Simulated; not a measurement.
Molecular dynamics of C$_{2}$H$_{2}$O$_{4}$ (part 1 of 2)

- system: C$_{2}$H$_{2}$O$_{4}$, SMILES O=C(O)C(=O)O
- method: RKS r2SCAN/def2-SVP

The geometry comes from this level: PBE0-D4/def2-TZVP. Figures and captions count atoms from 1; the log counts them from 0 in places.

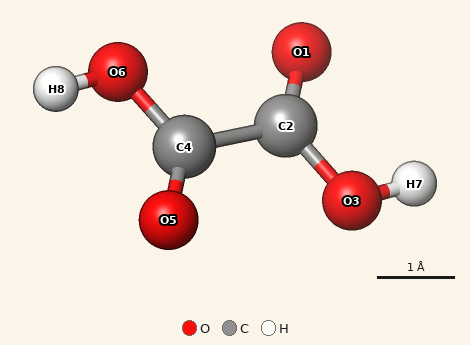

*The structure as given in the input (ball-and-stick view, seen at a tilt; atoms are numbered from 1 in the order of the input).*

The input:
```yaml
crystal:
  periodic: [false, false, false]
  atoms:
    - {symbol: O, position_ang: [0.468640, -1.291009, 1.083060]}
    - {symbol: C, position_ang: [0.571442, -0.488414, 0.204476]}
    - {symbol: O, position_ang: [1.653187, -0.295240, -0.542096]}
    - {symbol: C, position_ang: [-0.548877, 0.473132, -0.219399]}
    - {symbol: O, position_ang: [-0.447956, 1.271905, -1.101678]}
    - {symbol: O, position_ang: [-1.628555, 0.284155, 0.531228]}
    - {symbol: H, position_ang: [2.322954, -0.922866, -0.234705]}
    - {symbol: H, position_ang: [-2.298637, 0.911138, 0.223214]}
basis:
  gaussian: {orbitals: def2-SVP}
hamiltonian: {xc: {name: r2SCAN}}
md: {timestep: 0.5 fs, n_steps: 30, ensemble: nve, temperature: 300, initial_velocities: maxwell_boltzmann, seed: 624}
```

Run on 4 threads of Arm Neoverse V1, 23 GiB of memory available, shared host.

Launched with:
```bash
dft run in.yaml --threads 4 --pin off --events-out ev --progress --plain --max-ram 10444MiB
```

What the program printed:
```
Functional definition: r2SCAN
  name "r2SCAN"
  cite "Furness, Kaplan, Ning, Perdew & Sun, J. Phys. Chem. Lett. 11, 8208 (2020) doi:10.1021/acs.jpclett.0c02405"
  cite "Furness, Kaplan, Ning, Perdew & Sun, J. Phys. Chem. Lett. 11, 9248 (2020) doi:10.1021/acs.jpclett.0c03077"
  parent r2scan
  parameter k0 = 0.174
  parameter k1 = 0.065
  parameter a1 = 4.9479
  exchange = r2scan_x(k0 = k0, k1 = k1, a1 = a1)
  correlation = r2scan_c
1004 factors; their error is unknown
mean field evaluation 1: about -10274.1955 eV, gradient 6.9e1 eV
mean field evaluation 2: about -10256.4525 eV, gradient 1.2e2 eV
mean field evaluation 4: about -10282.0071 eV, gradient 8.4e0 eV
mean field evaluation 8: about -10282.0959 eV, gradient 2.1e-1 eV
mean field evaluation 16: about -10282.0960 eV, gradient 1.8e-5 eV
mean field -10282.09600738 eV, -377.8600588164 hartree, gradient 1.8e-5 eV, S^2 0.000000; 0 other end points of the search recorded, 0 dependent functions left out
the calculation of the forces begins
reference -10282.09601351 eV, -377.8600590415 hartree; 23, 23 occupied and 71, 71 virtual orbitals, 1004 factors
md step     0: t =     0.00 fs  T =   300.0 K  F+E_penalty+E_count = -10282.09600738 eV  E_kin = 0.232668 eV  conserved = -10281.86333939 eV  (29 SCF iters)
these checks for a lower state are left out or cut short: starts, cluster_reference, orbital_swaps, neighbouring_geometries, increment
1004 factors; their error is unknown
mean field -10282.08454833 eV, -377.8596377039 hartree, gradient 2.0e-5 eV, S^2 0.000000; 0 other end points of the search recorded, 0 dependent functions left out
the calculation of the forces begins
reference -10282.08455442 eV, -377.8596379276 hartree; 23, 23 occupied and 71, 71 virtual orbitals, 1004 factors
md step     1: t =     0.50 fs  T =   285.6 K  F+E_penalty+E_count = -10282.08454833 eV  E_kin = 0.221471 eV  conserved = -10281.86307765 eV  (32 SCF iters)
[... from here on the SCF iterations and repeated set-up lines of each step are left out, up to the last step ...]
md step     2: t =     1.00 fs  T =   262.3 K  F+E_penalty+E_count = -10282.06604268 eV  E_kin = 0.203410 eV  conserved = -10281.86263287 eV  (33 SCF iters)
md step     3: t =     1.50 fs  T =   238.7 K  F+E_penalty+E_count = -10282.04738949 eV  E_kin = 0.185145 eV  conserved = -10281.86224410 eV  (33 SCF iters)
md step     4: t =     2.00 fs  T =   222.3 K  F+E_penalty+E_count = -10282.03454941 eV  E_kin = 0.172405 eV  conserved = -10281.86214405 eV  (33 SCF iters)
md step     5: t =     2.50 fs  T =   215.0 K  F+E_penalty+E_count = -10282.02908786 eV  E_kin = 0.166715 eV  conserved = -10281.86237297 eV  (33 SCF iters)
md step     6: t =     3.00 fs  T =   212.5 K  F+E_penalty+E_count = -10282.02758095 eV  E_kin = 0.164837 eV  conserved = -10281.86274347 eV  (34 SCF iters)
md step     7: t =     3.50 fs  T =   208.1 K  F+E_penalty+E_count = -10282.02437147 eV  E_kin = 0.161370 eV  conserved = -10281.86300163 eV  (33 SCF iters)
md step     8: t =     4.00 fs  T =   196.5 K  F+E_penalty+E_count = -10282.01538045 eV  E_kin = 0.152370 eV  conserved = -10281.86301023 eV  (33 SCF iters)
md step     9: t =     4.50 fs  T =   177.3 K  F+E_penalty+E_count = -10282.00028275 eV  E_kin = 0.137485 eV  conserved = -10281.86279745 eV  (33 SCF iters)
md step    10: t =     5.00 fs  T =   154.4 K  F+E_penalty+E_count = -10281.98220525 eV  E_kin = 0.119716 eV  conserved = -10281.86248910 eV  (34 SCF iters)
md step    11: t =     5.50 fs  T =   133.6 K  F+E_penalty+E_count = -10281.96585746 eV  E_kin = 0.103637 eV  conserved = -10281.86222081 eV  (34 SCF iters)
md step    12: t =     6.00 fs  T =   120.3 K  F+E_penalty+E_count = -10281.95540828 eV  E_kin = 0.093320 eV  conserved = -10281.86208794 eV  (34 SCF iters)
md step    13: t =     6.50 fs  T =   117.1 K  F+E_penalty+E_count = -10281.95293676 eV  E_kin = 0.090805 eV  conserved = -10281.86213208 eV  (33 SCF iters)
md step    14: t =     7.00 fs  T =   123.0 K  F+E_penalty+E_count = -10281.95773744 eV  E_kin = 0.095395 eV  conserved = -10281.86234221 eV  (34 SCF iters)
md step    15: t =     7.50 fs  T =   133.9 K  F+E_penalty+E_count = -10281.96649908 eV  E_kin = 0.103842 eV  conserved = -10281.86265693 eV  (34 SCF iters)
md step    16: t =     8.00 fs  T =   143.6 K  F+E_penalty+E_count = -10281.97432171 eV  E_kin = 0.111355 eV  conserved = -10281.86296699 eV  (33 SCF iters)
md step    17: t =     8.50 fs  T =   146.1 K  F+E_penalty+E_count = -10281.97648209 eV  E_kin = 0.113347 eV  conserved = -10281.86313477 eV  (31 SCF iters)
md step    18: t =     9.00 fs  T =   138.7 K  F+E_penalty+E_count = -10281.97058402 eV  E_kin = 0.107536 eV  conserved = -10281.86304753 eV  (34 SCF iters)
md step    19: t =     9.50 fs  T =   123.2 K  F+E_penalty+E_count = -10281.95821686 eV  E_kin = 0.095514 eV  conserved = -10281.86270270 eV  (34 SCF iters)
md step    20: t =    10.00 fs  T =   106.5 K  F+E_penalty+E_count = -10281.94485042 eV  E_kin = 0.082585 eV  conserved = -10281.86226516 eV  (35 SCF iters)
md step    21: t =    10.50 fs  T =    97.0 K  F+E_penalty+E_count = -10281.93722786 eV  E_kin = 0.075224 eV  conserved = -10281.86200344 eV  (35 SCF iters)
md step    22: t =    11.00 fs  T =    99.6 K  F+E_penalty+E_count = -10281.93933268 eV  E_kin = 0.077237 eV  conserved = -10281.86209598 eV  (34 SCF iters)
md step    23: t =    11.50 fs  T =   112.5 K  F+E_penalty+E_count = -10281.94975735 eV  E_kin = 0.087278 eV  conserved = -10281.86247898 eV  (35 SCF iters)
md step    24: t =    12.00 fs  T =   128.6 K  F+E_penalty+E_count = -10281.96264716 eV  E_kin = 0.099746 eV  conserved = -10281.86290074 eV  (35 SCF iters)
md step    25: t =    12.50 fs  T =   139.7 K  F+E_penalty+E_count = -10281.97144153 eV  E_kin = 0.108318 eV  conserved = -10281.86312401 eV  (35 SCF iters)
md step    26: t =    13.00 fs  T =   141.1 K  F+E_penalty+E_count = -10281.97250163 eV  E_kin = 0.109432 eV  conserved = -10281.86306974 eV  (35 SCF iters)
md step    27: t =    13.50 fs  T =   133.6 K  F+E_penalty+E_count = -10281.96644305 eV  E_kin = 0.103631 eV  conserved = -10281.86281184 eV  (34 SCF iters)
md step    28: t =    14.00 fs  T =   122.0 K  F+E_penalty+E_count = -10281.95711868 eV  E_kin = 0.094628 eV  conserved = -10281.86249076 eV  (34 SCF iters)
md step    29: t =    14.50 fs  T =   112.5 K  F+E_penalty+E_count = -10281.94947915 eV  E_kin = 0.087243 eV  conserved = -10281.86223650 eV  (34 SCF iters)
these checks for a lower state are left out or cut short: starts, cluster_reference, orbital_swaps, neighbouring_geometries, increment
1004 factors; their error is unknown
mean field -10281.94750733 eV, -377.8546015402 hartree, gradient 2.5e-5 eV, S^2 0.000000; 0 other end points of the search recorded, 0 dependent functions left out
the calculation of the forces begins
reference -10281.94751360 eV, -377.8546017706 hartree; 23, 23 occupied and 71, 71 virtual orbitals, 1004 factors
1004 factors; their error is unknown
mean field evaluation 256: about -10281.9884 eV, gradient 3.6e-1 eV
mean field -10281.94750733 eV, -377.8546015402 hartree, gradient 2.6e-5 eV, S^2 0.000000; 1 other end points of the search recorded, 0 dependent functions left out
the calculation of the forces begins
reference -10281.94751360 eV, -377.8546017706 hartree; 23, 23 occupied and 71, 71 virtual orbitals, 1004 factors
md step    30: t =    15.00 fs  T =   110.1 K  F+E_penalty+E_count = -10281.94750733 eV  E_kin = 0.085375 eV  conserved = -10281.86213223 eV  (31 SCF iters)
```

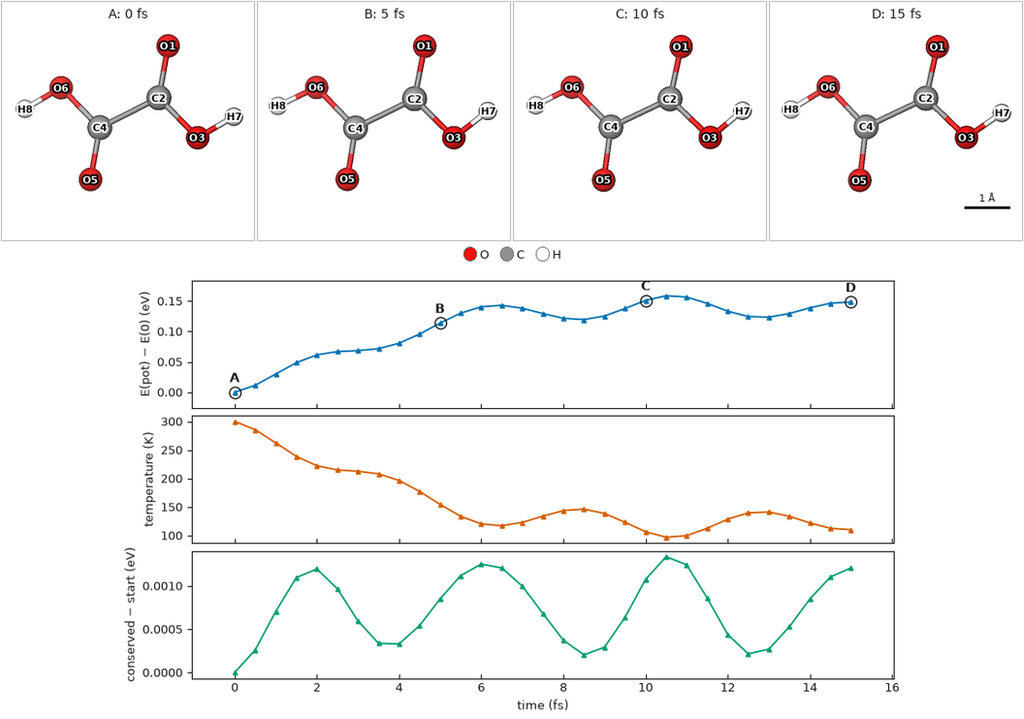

*Frames of the molecular dynamics (ball-and-stick, seen at a tilt) above the curves, on which the letters mark them.*

The trajectory kept here has 31 frames over 15 fs. The temperature starts at 300 K, ranges from 97 to 300 K and averages 124 K over the second half. The potential energy ends 0.148 eV above its first value. The conserved quantity stays within 0.0013 eV. After an unweighted best fit of the last frame on the first, the root-mean-square displacement is 0.05 Å.

```
Total energy: -10281.94751360 eV, -377.8546017706 hartree
Atom 0 at     0.499174    -1.314847     1.041915 Å, force    -0.760574    -0.610506     1.172177 eV/Å
Atom 1 at     0.551584    -0.461421     0.209884 Å, force     0.763965    -0.368458    -0.735285 eV/Å
Atom 2 at     1.668567    -0.286669    -0.515975 Å, force     0.183436     0.037451     0.009088 eV/Å
Atom 3 at    -0.592116     0.465460    -0.220760 Å, force     1.391852     0.828171    -0.767278 eV/Å
Atom 4 at    -0.416032     1.253282    -1.137380 Å, force    -1.089232    -0.821204     1.202596 eV/Å
Atom 5 at    -1.654961     0.302508     0.572895 Å, force    -0.898757     1.349354    -1.096127 eV/Å
Atom 6 at     2.297568    -0.968890    -0.164562 Å, force    -0.554068     0.633864    -0.310633 eV/Å
Atom 7 at    -2.337753     0.973550     0.248631 Å, force     0.963379    -1.048671     0.525462 eV/Å
Dipole moment:    -0.122155     0.043081     0.045785 e Å
```

Trajectory as extended XYZ (Å, eV, eV/Å), 25 of the 31 frames kept, from step=0 to step=30:
```
8
Properties=species:S:1:pos:R:3:forces:R:3 step=0 time_fs=0.0 energy=-10282.09601 temperature=300.0
O     0.4686   -1.2910    1.0831   -0.0442  -0.5515   0.5910
C     0.5714   -0.4884    0.2045   -0.2127   0.3709  -0.2737
O     1.6532   -0.2952   -0.5421    0.0859   0.2684  -0.3204
C    -0.5489    0.4731   -0.2194    0.2134  -0.3695   0.2750
O    -0.4480    1.2719   -1.1017    0.0432   0.5495  -0.5928
O    -1.6286    0.2842    0.5312   -0.0854  -0.2675   0.3213
H     2.3230   -0.9229   -0.2347    0.1713  -0.1812   0.0997
H    -2.2986    0.9111    0.2232   -0.1715   0.1809  -0.1000
8
Properties=species:S:1:pos:R:3:forces:R:3 step=1 time_fs=0.5 energy=-10282.08455 temperature=285.6
O     0.4702   -1.2920    1.0811   -0.0565  -0.4733   0.5417
C     0.5713   -0.4855    0.2043   -0.2806   0.2677  -0.2181
O     1.6534   -0.2952   -0.5411   -0.0466   0.4025  -0.3711
C    -0.5491    0.4733   -0.2225    0.0711  -0.5593   0.6320
O    -0.4466    1.2697   -1.1009    0.0590   0.7789  -0.8652
O    -1.6306    0.2858    0.5325    0.4262  -0.6638   0.4506
H     2.3097   -0.9259   -0.2249    0.3848  -0.3201   0.1353
H    -2.2988    0.9027    0.2356   -0.5574   0.5674  -0.3051
8
Properties=species:S:1:pos:R:3:forces:R:3 step=2 time_fs=1.0 energy=-10282.06604 temperature=262.3
O     0.4717   -1.2930    1.0793   -0.0684  -0.3853   0.4825
C     0.5712   -0.4826    0.2041   -0.3425   0.1519  -0.1524
O     1.6536   -0.2952   -0.5402   -0.1278   0.4912  -0.4006
C    -0.5493    0.4733   -0.2254   -0.0741  -0.7312   0.9710
O    -0.4452    1.2676   -1.1003    0.0747   0.9955  -1.1231
O    -1.6326    0.2874    0.5338    0.8842  -1.0071   0.5504
H     2.2974   -0.9296   -0.2147    0.5432  -0.4134   0.1512
H    -2.3003    0.8956    0.2472   -0.8893   0.8983  -0.4789
8
Properties=species:S:1:pos:R:3:forces:R:3 step=4 time_fs=2.0 energy=-10282.03455 temperature=222.3
O     0.4748   -1.2953    1.0758   -0.0932  -0.1923   0.3482
C     0.5706   -0.4767    0.2035   -0.4357  -0.1097  -0.0030
O     1.6540   -0.2948   -0.5386   -0.0869   0.4691  -0.3578
C    -0.5498    0.4728   -0.2306   -0.3581  -0.9833   1.5465
O    -0.4424    1.2638   -1.0995    0.1002   1.3555  -1.5570
O    -1.6361    0.2900    0.5366    1.3546  -1.3020   0.5701
H     2.2769   -0.9402   -0.1934    0.6361  -0.3960   0.0861
H    -2.3103    0.8883    0.2667   -1.1169   1.1589  -0.6332
8
Properties=species:S:1:pos:R:3:forces:R:3 step=5 time_fs=2.5 energy=-10282.02909 temperature=215.0
O     0.4763   -1.2964    1.0742   -0.1072  -0.0937   0.2797
C     0.5702   -0.4737    0.2032   -0.4618  -0.2507   0.0742
O     1.6542   -0.2945   -0.5378    0.0274   0.3565  -0.2806
C    -0.5502    0.4723   -0.2328   -0.4889  -1.0475   1.7611
O    -0.4410    1.2622   -1.0995    0.1071   1.4820  -1.7140
O    -1.6376    0.2911    0.5382    1.2923  -1.2002   0.4762
H     2.2689   -0.9469   -0.1823    0.5740  -0.2820   0.0006
H    -2.3192    0.8888    0.2742   -0.9429   1.0356  -0.5972
8
Properties=species:S:1:pos:R:3:forces:R:3 step=6 time_fs=3.0 energy=-10282.02758 temperature=212.5
O     0.4778   -1.2976    1.0725   -0.1226   0.0027   0.2142
C     0.5697   -0.4708    0.2030   -0.4721  -0.3947   0.1488
O     1.6544   -0.2942   -0.5372    0.1797   0.1956  -0.1744
C    -0.5506    0.4716   -0.2346   -0.6067  -1.0627   1.9157
O    -0.4395    1.2609   -1.0997    0.1080   1.5634  -1.8203
O    -1.6389    0.2919    0.5398    1.0572  -0.9610   0.3316
H     2.2623   -0.9543   -0.1713    0.4618  -0.1166  -0.1117
H    -2.3304    0.8917    0.2803   -0.6052   0.7734  -0.5038
8
Properties=species:S:1:pos:R:3:forces:R:3 step=8 time_fs=4.0 energy=-10282.01538 temperature=196.5
O     0.4807   -1.3000    1.0694   -0.1590   0.1789   0.1011
C     0.5685   -0.4653    0.2025   -0.4457  -0.6791   0.2800
O     1.6548   -0.2935   -0.5358    0.4986  -0.1725   0.0743
C    -0.5519    0.4695   -0.2371   -0.7899  -0.9376   2.0276
O    -0.4366    1.2589   -1.1010    0.0858   1.5738  -1.8614
O    -1.6410    0.2933    0.5432    0.3371  -0.3052  -0.0042
H     2.2520   -0.9696   -0.1502    0.1854   0.2697  -0.3651
H    -2.3561    0.9024    0.2891    0.2878   0.0719  -0.2524
```

Run time: the run behind this (8 atoms in its input) needed 45 s of wall time on 4 threads of Arm Neoverse V1. The machine was shared, so the time is rough. The program was a development build.
